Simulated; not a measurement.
# CdS (F-43m): Cd_i (4-fold void), q = +2, part 2 of 2

Wanted: the geometry of Cd_i (4-fold void) at charge +2 in CdS (F-43m), and the states that it brings. We take a cell of 54 host atoms with 1 Cd put in.

Plane-wave PAW DFT, r2SCAN; relaxation and single points of a defect supercell at fixed charge in a uniform background.

So far: The structure; Geometry, r2SCAN.

## (3) Single point

Level of this step: plane-wave PAW DFT, r2SCAN; single point of a charged defect supercell on the structure relaxed with r2SCAN; PAW set soft_1.

The relaxed structure is kept and the sampling changed to a 2×2×2 shifted mesh. This run also reports how far each state near the gap is spread.

The sampling is now a 2×2×2 shifted mesh.

Input file qp2.point/input.yaml:

```yaml
crystal:
  checkpoint: "../qp2.relax.run"
  host: checkpoint
total_charge: 2
basis:
  ecutwfc: 500
  xc_grid: 2
hamiltonian:
  xc: r2scan
  pseudopotentials: { kind: paw, paw: { folder: soft_1 } }
kpoints:
  mp_grid: { grid: [2, 2, 2], shift: [0.5, 0.5, 0.5] }
scf:
  occupations: { method: fermi_dirac, width: 0.01 }
  max_iter: 80
output:
  forces: true
  eigenvalues: true
  charged_corrections:
    epsilon: 6.49
    static_epsilon: 10.34
    defect_position: [0.083333, 0.75, 0.75]
  eigenstates: { localisation: true }
  populations: true
  band_densities: [{ bands: [v1, v1] }, { bands: [c1, c1] }]
  write_density: true
  write_potential: true
  volumetric_format: npy
checkpoint:
  read: "../qp2.relax.run"
  write: "../qp2.point.run"
  compress: false
  write_wavefunctions: false
  write_every: 100000
```

Started as:

```sh
> dft run input.yaml --threads 6 --pin off --max-ram 37683MiB --backend cuda --events-out ev --progress --plain --runs-dir out
```

Numbers of over 12 decimals in the logs are rounded to 6 here.

The program printed:

```text
[...]
crystal.checkpoint: the structure is that of <dir>, a `relax` run, at its step 6: its result, under r2scan at a charge of 2 e; 55 atoms read, 0 with a starting moment; crystal.structure_sha256 for this input is
[...]
GPU FFT provider: cuFFT
GPU libraries: cuBLAS 13.8.2, cuFFT 12.4.0, cuSOLVER 12.3.4
Crystal: 55 atoms, lattice volume = 1371.338 Å³
Basis set: ecut = 500 eV, 34717 PW (Γ), exchange–correlation on 192×192×192 points (8 copies of the dense FFT grid, shifted against one another)
Bands: 432, of which v1, the nominal top of the filled ones, is band 360 counted from 1 (359 counted from 0)
Symmetry: 1 space group operations
[...]
k-points: 4 of 8 (time reversal used)
[...]
Stability of the state it starts from, as read at its close in the unpolarized treatment: not read negative (Ritz values of 1 − χ₀K, real part plus size of imaginary part, from 0.97 to 1.2, by its mixing steps under no symmetry)
[...]
GPU buffer pool allocated for 884736 grid points (all kernels)
[...]
SCF iter   7: F=-256025.570409 eV  HF=-256025.570409 eV  |F-HF|=1.53e-8  |Δ(HF+E_count)|=   1.75e-8  Δρ=1.19e-6  dr2=2.07e-8  dr2_τ=1.00e-9  ethr=1.39e-11  ⟨swp⟩=15.8  Hψ=20908  notcnv=0
SCF 1 converged in 7 iterations: F = -256025.570409 eV  dr2 = 2.07e-8
[...]
SCF converged after 7 iterations
Free energy (F): -256025.570409 eV
[...]
Internal energy: -256025.570409 eV  (E = F + TS)
E sigma→0 (E₀):  -256025.570409 eV
Fermi energy:    7.431403 eV
[...]
--- Forces (eV/Å), atoms counted from 1 ---
  atom   1  Cd     0.02205601     0.02429807     0.02563995
  atom   2  S     -0.02669574    -0.02497892    -0.02264614
  [... 2 atoms left out ...]
  atom   5  Cd     0.02558089     0.02031051     0.02302472
  [... 4 atoms left out ...]
  atom  10  S     -0.05534207    -0.01335894    -0.01426840
  [... 1 atom left out ...]
  atom  12  S     -0.03745368     0.00410247    -0.03740691
  atom  13  Cd     0.02787289     0.02367600     0.01893117
  [... 2 atoms left out ...]
  atom  16  S     -0.03804581    -0.03598993     0.00494839
  [... 18 atoms left out ...]
  atom  35  Cd     0.01960356     0.02485720     0.03010892
  [... 12 atoms left out ...]
  atom  48  S     -0.01414341    -0.01075911    -0.05357404
  [... 3 atoms left out ...]
  atom  52  S     -0.01626044    -0.05480267    -0.01436073
  [... 1 atom left out ...]
  atom  54  S      0.00603453    -0.03455955    -0.03814936
  atom  55  Cd     0.00551504     0.00942740     0.00519711
  max |Σ_I F_I| component: 5.37e-4 eV/Å
--- Charged-cell corrections in eV (Makov–Payne, q = +2.000 e, ε = 6.490 of the electrons, 10.340 with the ions) ---
[...]
E_corr1          = +1.153618  (monopole, q²α_M/2εL)
  F Makov-Payne    = n/a  (the rows are of the electrons' constant alone; dft place-levels tells what screens the charge)
[...]
--- Band table (eV) ---
[...]
[... further k-points left out ...]
--- Löwdin populations: 55 sites ---
  site symbol       q [e]
     0     Cd     18.6997
     1      S      7.0863
  [... 2 atoms left out ...]
     4     Cd     18.7242
  [... 4 atoms left out ...]
     9      S      7.0915
  [... 1 atom left out ...]
    11      S      7.0919
    12     Cd     18.7240
  [... 2 atoms left out ...]
    15      S      7.0921
  [... 18 atoms left out ...]
    34     Cd     18.7238
  [... 12 atoms left out ...]
    47      S      7.0916
  [... 3 atoms left out ...]
    51      S      7.0918
  [... 1 atom left out ...]
    53      S      7.0922
    54     Cd     18.7441
  spilling = 0.006991 (of n_electrons = 720.000000)
--- Band densities, each state counted as filled ---
  window                                       electrons  max residual (eV)  cut levels
  bands: [v1, v1]                               2.000000             3.5e-9           1
  bands: [c1, c1]                               2.000000             2.8e-4           0
```

The job ended after 16 s (1 × NVIDIA H100 80GB HBM3 with 6 threads of AMD EPYC 7R13 (Zen 3), shared host; peak memory 3 GiB; 47 s of CPU time).

The column dr2 measures how far the density is from self-consistency, as an energy; F and HF (Harris–Foulkes) agree once it is small.

Under r2SCAN at a 2×2×2 shifted mesh the largest force component on this structure is 0.06 eV/Å.

From eigenstates.tsv, first k-point; energies on the run's zero. The participation number counts the atoms that a state is spread over, of 55; bands count from 0.

| spin | band | energy (eV) | occupation | participation | largest share on | share |
| --- | --- | --- | --- | --- | --- | --- |
| both | 354 | 6.081 | 2.00 | 29.6 | S28 | 0.05 |
| both | 355 | 6.109 | 2.00 | 25.0 | S20 | 0.11 |
| both | 356 | 6.209 | 2.00 | 33.3 | S38 | 0.06 |
| both | 357 | 6.209 | 2.00 | 33.4 | S26 | 0.06 |
| both | 358 | 6.548 | 2.00 | 31.1 | S20 | 0.07 |
| both | 359 | 6.548 | 2.00 | 31.1 | S20 | 0.07 |
| both | 360 | 8.308 | 0.00 | 34.6 | Cd55 | 0.11 |
| both | 361 | 9.317 | 0.00 | 15.5 | Cd55 | 0.22 |
| both | 362 | 9.686 | 0.00 | 36.3 | Cd5 | 0.06 |
| both | 363 | 9.935 | 0.00 | 34.9 | Cd17 | 0.09 |
| both | 364 | 10.014 | 0.00 | 32.5 | Cd13 | 0.06 |

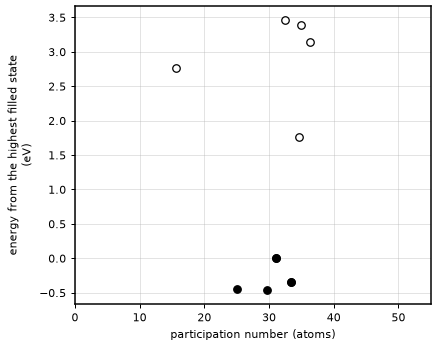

States next to the filling edge at the first k-point: energy against spread. Filled marks are occupied, open marks empty.

Under r2SCAN at the first k-point of a 2×2×2 shifted mesh, the highest filled state is spread over 31 of 55 atoms, and the lowest empty one, 1.76 eV above it, is spread over 35 of 55 atoms.

Valence electrons by atom (Löwdin), nearest atoms first, with the excess over far atoms of the same element, which can also hold differences between inequivalent host sites (the log counts sites from 0):

| atom | distance from the centre (Å) | electrons | excess |
| --- | --- | --- | --- |
| Cd55 | 0.01 | 18.744 | 0.051 |
| S48 | 2.83 | 7.092 | 0.009 |
| S52 | 2.84 | 7.092 | 0.009 |
| S10 | 2.84 | 7.092 | 0.009 |
| S54 | 2.84 | 7.092 | 0.010 |
| S12 | 2.84 | 7.092 | 0.009 |
| S16 | 2.84 | 7.092 | 0.009 |
| Cd35 | 2.87 | 18.724 | 0.030 |

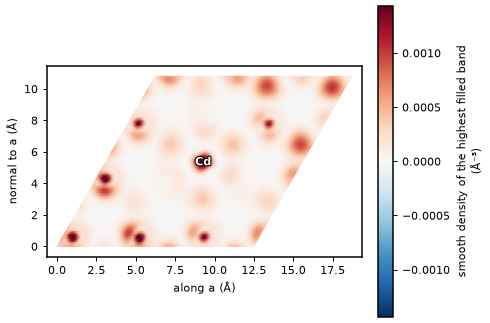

Smooth density of the highest filled band in the ac plane at fractional y = 0.750, through the centre, with atoms of Cd within 0.45 Å of it.

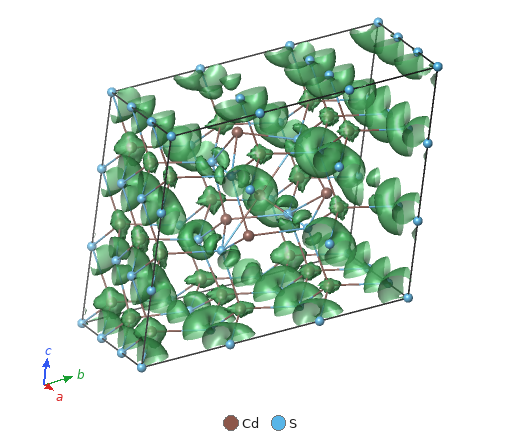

Surface of smooth density of the highest filled band = 0.0063 Å⁻³, which holds about 50 % of the integral of its size. Bonds to atoms that aren't drawn are left out.

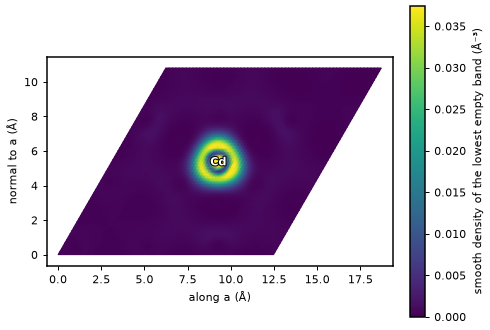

Smooth density of the lowest empty band in the ac plane at fractional y = 0.750, through the centre, with atoms of Cd within 0.45 Å of it.

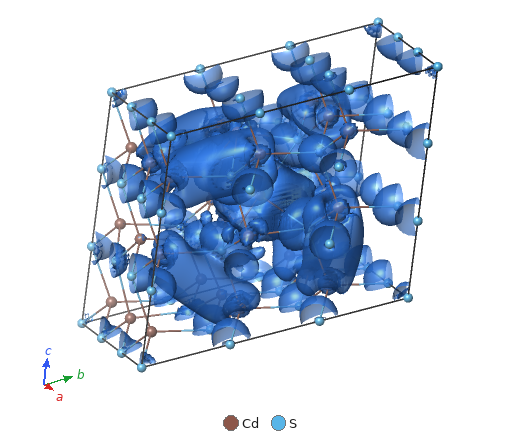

Surface of smooth density of the lowest empty band = 0.0018 Å⁻³, which holds about 70 % of the integral of its size. Bonds to atoms that aren't drawn are left out.

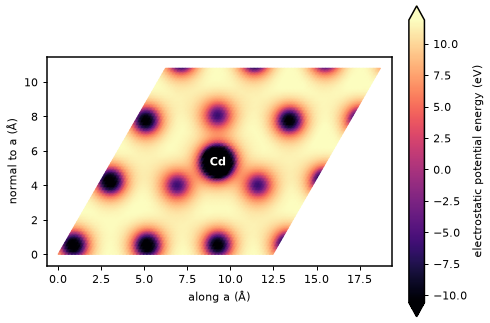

Electrostatic potential energy in the ac plane at fractional y = 0.750, through the centre, with atoms of Cd within 0.45 Å of it. With pseudopotentials it is smooth inside the atoms' cores, unlike the true potential.

From the caveats of place-levels on the r2SCAN run of this state at a 2×2×2 shifted mesh, each cut to its opening words:

- charge +2: it parts from the run at its places by a charge that spreads by about 2.6 Å along one vector (1.8 Å or more is wide), by its potential at epsilon 6.49, taken [...]
- charge +2: its alignment with the host at atomic sites is doubtful: the mean over the far sites moves by -0.0653 eV from their farther parts to their nearer, more than [...]

## (4) Results

```
charge                                                                 : +2
total moment                                                           : none, the run has no spin polarisation
energy gained in the first finished relaxation of this state as set up : 2.21 eV, from the start as set up
largest displacement from the places given at the start                : 0.35 Å
neighbours of Cd55                                                     : S 2.82, S 2.83, S 2.83, S 2.84, S 2.85, S 2.86, Cd 2.87, Cd 2.88, Cd 2.88, Cd 2.88 Å
highest filled state at the first k-point                              : spread over 31 of 55 atoms
lowest empty state at the first k-point                                : 1.76 eV above it, spread over 35 of 55 atoms
```

At charge +2 the cell relaxes by 2.21 eV from its start (a figure that depends in part on that start) in its first finished relaxation; after the last one (r2SCAN) atoms stand up to 0.35 Å from the places given at the start; at the first k-point the highest filled state is spread over 31 of 55 atoms and the lowest empty one lies 1.76 eV above it. place-levels (r2SCAN) holds charge +2 at 0 μB, and puts (+2/+1) at 1.52 eV above the valence top, with a gap of 1.54 eV. The energy fell by 2.208 eV from the randomly displaced start; against the sites as typed, Cd17 ends farthest off, by 0.35 Å, once the mean shift is taken out. Against a neutral run at the same places, place-levels reads the difference in charge as wide (2.57 Å where it is widest against the cell, wide from 1.76 Å); the carrier so read can be that of either run. Keep in mind: r2SCAN makes the gap too small and tends to spread out bound carriers; spin–orbit coupling, which can matter with heavy atoms, is left out.

[Logs are printed without paths, hosts, clocks, repeated set-up lines and the standing remarks that a program may print on its own settings, such as how far it seeks lower states.]

[Hosts, paths, dates, database ids (printed as entryN), source tags and the programs' standing remarks are cut or masked in the printed files.]

[A defect's name tells the site on which it was built; relaxed atoms can leave that site.]

[For some hosts the program warned that the k-mesh of the response run may be too coarse for force constants and the static dielectric constant; such warnings are not shown here.]
